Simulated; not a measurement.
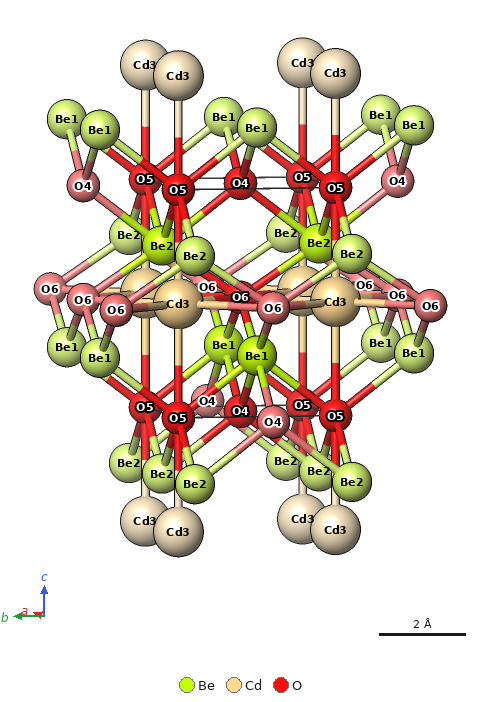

The structure as given in the input (ball-and-stick view of the cell of the calculation, seen at an oblique angle; neighbours outside the cell are drawn fainter; atoms are numbered from 1 in the order of the input).

## Two runs on Be$_{2}$CdO$_{3}$

System: Be$_{2}$CdO$_{3}$ (P-4m2, 6 atoms in the cell).
Method of run A: DFT PBE, scalar-relativistic, plane waves, PAW, spin-polarised.

The structure was made by a generator, so it may or may not be a known phase. Text and figures count atoms from 1; the logs count them from 0 in places.

**The input, run A**
```yaml
crystal:
  lattice:
    - [3.74456358, 0.0, 0.0]
    - [0.0, 3.74456358, 0.0]
    - [0.0, 0.0, 5.33253727]
  atoms:
    - { symbol: Be, position: [0.0, 0.5, 0.26791] }
    - { symbol: Be, position: [0.5, 0.0, 0.73209] }
    - { symbol: Cd, position: [0.0, 0.0, 0.5] }
    - { symbol: O, position: [0.5, 0.5, 0.0], spin: 1.0 }
    - { symbol: O, position: [0.0, 0.0, 0.0], spin: 1.0 }
    - { symbol: O, position: [0.5, 0.5, 0.5], spin: 1.0 }
basis:
  ecutwfc: 420
kpoints:
  mp_grid: { grid: [4, 4, 4] }
hamiltonian:
  xc: pbe
scf:
  occupations: { method: gaussian, width: 0.1 }
  lower_state_search: "off"
output:
  forces: true
  stress: true
  eigenvalues: true
  populations: true
magnetization:
  spin_polarized: true
```

Launched with:
```bash
dft run input.yaml --threads 1 --pin off --max-ram 2560MiB --backend cpu --events-out ev --progress --plain --runs-dir out
```

Hardware: 1 thread of Intel Xeon @ 2.50GHz (Skylake/Cascade Lake), 189 GiB of memory available, shared host.

**Output, shortened to warnings, some set-up lines, iterations and results (run A)**
```
Basis set: ecut = 420 eV, 1465 PW (Γ), exchange–correlation on 54×54×72 points (8 copies of the dense FFT grid, shifted against one another)
Symmetry: 8 space group operations
k-points: 18 of 64 (time reversal used)
Initial density: superposition of atomic densities (chi_scale 0.1, normalization cell, long waves kept (reshape's long-wave potential 0.43 eV rms))
[...]
SCF iter   1: F=—  HF=-10139.352832 eV  |F-HF|=—  |Δ(HF+E_count)|=         —  Δρ=9.31e-2 (↑9.27e-2 ↓9.31e-2)  dr2=4.27e1  dr2_m=5.11e-1  M=1.970 μB ∫|m|=2.315 μB  β_m=0.30  …
SCF iter   2: F=—  HF=-10134.694624 eV  |F-HF|=—  |Δ(HF+E_count)|=    4.66e0  Δρ=4.42e-2 (↑4.42e-2 ↓2.88e-2)  dr2=5.41e0  dr2_m=2.38e-1  M=2.050 μB ∫|m|=2.407 μB  β_m=0.30  …
SCF iter   3: F=—  HF=-10133.828323 eV  |F-HF|=—  |Δ(HF+E_count)|=   8.66e-1  Δρ=2.47e-2 (↑2.22e-2 ↓2.47e-2)  dr2=2.48e0  dr2_m=1.94e-1  M=1.998 μB ∫|m|=2.324 μB  β_m=0.30  …
SCF iter   4: F=—  HF=-10133.438331 eV  |F-HF|=—  |Δ(HF+E_count)|=   3.90e-1  Δρ=1.80e-2 (↑1.55e-2 ↓1.80e-2)  dr2=7.99e-1  dr2_m=1.17e-1  M=1.788 μB ∫|m|=2.134 μB  β_m=0.30  …
SCF iter   5: F=—  HF=-10133.300525 eV  |F-HF|=—  |Δ(HF+E_count)|=   1.38e-1  Δρ=1.41e-2 (↑1.29e-2 ↓1.41e-2)  dr2=1.92e-1  dr2_m=9.17e-2  M=1.593 μB ∫|m|=2.013 μB  β_m=0.30  …
[... 9 lines ...]
SCF iter  15: F=—  HF=-10133.311201 eV  |F-HF|=—  |Δ(HF+E_count)|=   3.77e-6  Δρ=5.24e-5 (↑2.99e-5 ↓5.24e-5)  dr2=3.66e-6  dr2_m=6.58e-7  M=1.468 μB ∫|m|=1.759 μB  β_m=0.83  …
SCF iter  16: F=—  HF=-10133.311202 eV  |F-HF|=—  |Δ(HF+E_count)|=   1.39e-6  Δρ=1.53e-5 (↑9.12e-6 ↓1.53e-5)  dr2=2.14e-7  dr2_m=6.43e-8  M=1.468 μB ∫|m|=1.759 μB  β_m=0.91  …
SCF iter  17: F=-10133.311203 eV  HF=-10133.311203 eV  |F-HF|=4.99e-9  |Δ(HF+E_count)|=   2.49e-7  Δρ=5.61e-6 (↑2.28e-6 ↓5.61e-6)  dr2=3.42e-8  dr2_m=5.02e-9  M=1.468 μB …
SCF iter  18: F=-10133.311203 eV  HF=-10133.311203 eV  |F-HF|=1.90e-9  |Δ(HF+E_count)|=   1.55e-8  Δρ=2.14e-6 (↑1.12e-6 ↓2.14e-6)  dr2=6.95e-9  dr2_m=5.67e-10  M=1.468 μB …
SCF 1 converged in 18 iterations: F = -10133.311203 eV  dr2 = 6.95e-9
SCF converged after 18 iterations
Magnetization: 1.4685 μB (21.7342 up, 20.2658 down)
Absolute magnetization: 1.7594 μB (∫|ρ↑−ρ↓|, with the PAW one-centre terms)
Spin contamination: 0.0330 ħ² per cell (⟨S²⟩ above its minimum at these occupations)
Per-site moments (μB) at R_I (Å): [(-0.0338235241242838, 0.9257995826572987), (-0.033823524124283876, 0.9257995826572987), (0.0016063819879610834, 0.9257995826572987), (0.9260166167284297, 0.9714748539347403), (0.5438939592128138, 0.9714748539347403), (0.09317457307960987, 0.9257995826572987)]
Free energy (F): -10133.311203 eV
Harris-Foulkes:  -10133.311203 eV  (|F-HF|=1.90e-9)
Internal energy: -10133.300033 eV  (E = F + TS)
E sigma→0 (E₀):  -10133.305618 eV
Entropy (-TS):   -0.011170 eV (-1.862 meV/atom)
Fermi energy:    6.427463 eV
--- Per-component energies (eV) ---
  E_band       = -566.732121
  E_kinetic    = 1044.747779
  E_local      = -4885.582158  (includes V_loc(G=0)·N_el)
  E_nonlocal   = 183.658621
  E_hartree    = 2133.935438
  E_xc         = -430.026193
  E_vxc        = -535.613998  (∫ρ·V_xc dr)
  E_paw        = -4669.697136  (= ΣΔE_a)
  E_vpaw       = -641.822318  (= ΣTr[D̂ρ^β])
  E_aug_tail   = 0.006819  (compensation charges beyond the density's cutoff)
  E_ewald      = -3510.343202
  E_smearing   = -0.011170  (= −TS)
  E_closure    = 0.000000  (closes the sum)
  Σ components = -10133.311203   (vs F -10133.311203, Δ=0.00e0)
--- Forces (eV/Å), atoms counted from 1 ---
  atom   1  Be    -0.00000000     0.00000000    -4.12651413
  atom   2  Be    -0.00000000     0.00000000     4.12651413
  atom   3  Cd    -0.00000000     0.00000000     0.00000000
  atom   4  O      0.00000000     0.00000000     0.00000000
  atom   5  O      0.00000000     0.00000000     0.00000000
  atom   6  O     -0.00000000     0.00000000     0.00000000
  max |Σ_I F_I| component: 1.91e-17 eV/Å
--- Stress (GPa, compression-positive) ---
       -9.389370       0.000000       0.000000
        0.000000      -9.389370       0.000000
        0.000000       0.000000     -13.247682
  P = ⅓ Tr σ = -10.6755 GPa (-106.755 kbar)
--- Löwdin populations: 6 sites ---
  site symbol       q [e]    m [muB]
     0     Be      0.6692    -0.0467
     1     Be      0.6692    -0.0467
     2     Cd     19.2640     0.0201
     3      O      6.6896     0.9769
     4      O      6.8364     0.5528
     5      O      7.0370     0.0933
  spilling = 0.019866 (of n_electrons = 42.000000)
```

For run B the input was changed thus:
```diff
-    - { symbol: O, position: [0.5, 0.5, 0.0], spin: 1.0 }
-    - { symbol: O, position: [0.0, 0.0, 0.0], spin: 1.0 }
-    - { symbol: O, position: [0.5, 0.5, 0.5], spin: 1.0 }
+    - { symbol: O, position: [0.5, 0.5, 0.0] }
+    - { symbol: O, position: [0.0, 0.0, 0.0] }
+    - { symbol: O, position: [0.5, 0.5, 0.5] }
-  populations: true
-magnetization:
-  spin_polarized: true
```

Predict how the results change.

With the same functional and potentials, run B lies 30.3 meV per atom higher. The pressure goes from −10.68 to −11.96 GPa. The largest force goes from 4.127 to 4.501 eV/Å. The SCF takes 11 iterations against 18. On the same kind of shared host run B took about 0.27 times as long. The two runs start from different initial densities, which also moves the count.

**Output, shortened to warnings, some set-up lines, iterations and results (run B)**
```
Basis set: ecut = 420 eV, 1465 PW (Γ), exchange–correlation on 54×54×72 points (8 copies of the dense FFT grid, shifted against one another)
Symmetry: 8 space group operations
k-points: 18 of 64 (time reversal used)
Initial density: superposition of atomic densities (neutral atoms: chi_scale 0, normalization atom), corrected by the library's trained network
[...]
SCF iter   1: F=—  HF=-10133.155475 eV  |F-HF|=—  |Δ(HF+E_count)|=         —  Δρ=1.63e-2  dr2=2.50e-1  ethr=1.77e-3  ⟨swp⟩=5.5  Hψ=2221  notcnv=0
SCF iter   2: F=—  HF=-10133.132344 eV  |F-HF|=—  |Δ(HF+E_count)|=   2.31e-2  Δρ=1.32e-2  dr2=5.76e-2  ethr=5.96e-4  ⟨swp⟩=2.0  Hψ=701  notcnv=0  defer=17
SCF iter   3: F=—  HF=-10133.131100 eV  |F-HF|=—  |Δ(HF+E_count)|=   1.24e-3  Δρ=4.62e-3  dr2=2.54e-2  ethr=1.37e-4  ⟨swp⟩=1.1  Hψ=469  notcnv=0  defer=18
SCF iter   4: F=—  HF=-10133.129893 eV  |F-HF|=—  |Δ(HF+E_count)|=   1.21e-3  Δρ=2.13e-3  dr2=3.75e-3  ethr=6.06e-5  ⟨swp⟩=1.0  Hψ=468  notcnv=0  defer=18
SCF iter   5: F=—  HF=-10133.129615 eV  |F-HF|=—  |Δ(HF+E_count)|=   2.79e-4  Δρ=1.30e-3  dr2=1.46e-3  ethr=8.92e-6  ⟨swp⟩=1.0  Hψ=468  notcnv=0  defer=18
SCF iter   6: F=—  HF=-10133.129539 eV  |F-HF|=—  |Δ(HF+E_count)|=   7.52e-5  Δρ=8.00e-4  dr2=8.30e-4  ethr=3.48e-6  ⟨swp⟩=1.4  Hψ=475  notcnv=0  defer=18
SCF iter   7: F=—  HF=-10133.129477 eV  |F-HF|=—  |Δ(HF+E_count)|=   6.29e-5  Δρ=3.79e-4  dr2=1.64e-4  ethr=1.98e-6  ⟨swp⟩=1.0  Hψ=468  notcnv=0  defer=18
SCF iter   8: F=—  HF=-10133.129466 eV  |F-HF|=—  |Δ(HF+E_count)|=   1.09e-5  Δρ=1.45e-4  dr2=2.16e-5  ethr=3.91e-7  ⟨swp⟩=1.6  Hψ=487  notcnv=0  defer=17
SCF iter   9: F=—  HF=-10133.129349 eV  |F-HF|=—  |Δ(HF+E_count)|=   1.17e-4  Δρ=7.21e-5  dr2=6.50e-6  ethr=5.15e-8  ⟨swp⟩=2.1  Hψ=557  notcnv=0  defer=12
SCF iter  10: F=—  HF=-10133.129348 eV  |F-HF|=—  |Δ(HF+E_count)|=   4.71e-7  Δρ=2.31e-5  dr2=5.89e-7  ethr=1.55e-8  ⟨swp⟩=1.0  Hψ=466  notcnv=0  defer=12
SCF iter  11: F=-10133.129348 eV  HF=-10133.129348 eV  |F-HF|=6.63e-9  |Δ(HF+E_count)|=   4.80e-8  Δρ=3.84e-6  dr2=1.01e-8  ethr=2.38e-10  ⟨swp⟩=6.9  Hψ=1880  notcnv=0
SCF 1 converged in 11 iterations: F = -10133.129348 eV  dr2 = 1.01e-8
SCF converged after 11 iterations
Free energy (F): -10133.129348 eV
Harris-Foulkes:  -10133.129348 eV  (|F-HF|=6.63e-9)
Internal energy: -10133.098293 eV  (E = F + TS)
E sigma→0 (E₀):  -10133.113820 eV
Entropy (-TS):   -0.031056 eV (-5.176 meV/atom)
Fermi energy:    6.266146 eV
--- Per-component energies (eV) ---
  E_band       = -568.717408
  E_kinetic    = 1043.959188
  E_local      = -4882.608107  (includes V_loc(G=0)·N_el)
  E_nonlocal   = 183.404785
  E_hartree    = 2131.540304
  E_xc         = -429.705370
  E_vxc        = -535.188651  (∫ρ·V_xc dr)
  E_paw        = -4669.352689  (= ΣΔE_a)
  E_vpaw       = -641.372384  (= ΣTr[D̂ρ^β])
  E_aug_tail   = 0.006799  (compensation charges beyond the density's cutoff)
  E_ewald      = -3510.343202
  E_smearing   = -0.031056  (= −TS)
  E_closure    = -0.000000  (closes the sum)
  Σ components = -10133.129348   (vs F -10133.129348, Δ=0.00e0)
--- Forces (eV/Å), atoms counted from 1 ---
  atom   1  Be     0.00000000     0.00000000    -4.50076396
  atom   2  Be     0.00000000     0.00000000     4.50076396
  atom   3  Cd    -0.00000000     0.00000000     0.00000000
  atom   4  O      0.00000000     0.00000000     0.00000000
  atom   5  O      0.00000000     0.00000000     0.00000000
  atom   6  O     -0.00000000     0.00000000     0.00000000
  max |Σ_I F_I| component: 9.76e-19 eV/Å
--- Stress (GPa, compression-positive) ---
      -10.967782       0.000000      -0.000000
        0.000000     -10.967782       0.000000
       -0.000000       0.000000     -13.948124
  P = ⅓ Tr σ = -11.9612 GPa (-119.612 kbar)
```

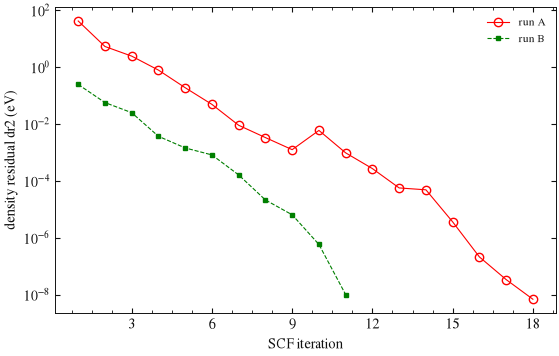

Convergence of the two runs: density residual dr2 against the SCF iteration. Run A takes 18 iterations in all, and run B takes 11.

**The two runs side by side**

| quantity | run A | run B |
| --- | --- | --- |
| outcome | converged | converged |
| free energy per atom (eV) | −1688.8852 | −1688.8549 |
| energy per atom, smearing taken to zero (eV) | −1688.8843 | −1688.8523 |
| gap on the mesh (eV) | 0.00 | 0.00 |
| net moment of the cell (μB) | 1.47 | – |
| absolute moment of the cell (μB) | 1.76 | – |
| pressure (GPa) | −10.68 | −11.96 |
| largest force (eV/Å) | 4.127 | 4.501 |
| SCF iterations | 18 | 11 |
| irreducible k-points | 18 | 18 |
| plane waves at Γ | 1465 | 1465 |
| wall time (shared host) | 24 s | 6.4 s |

For run A: The cell is under a tension of 10.7 GPa at this level, so it is not at its equilibrium volume. For run B: The cell is under a tension of 12.0 GPa at this level, so it is not at its equilibrium volume.
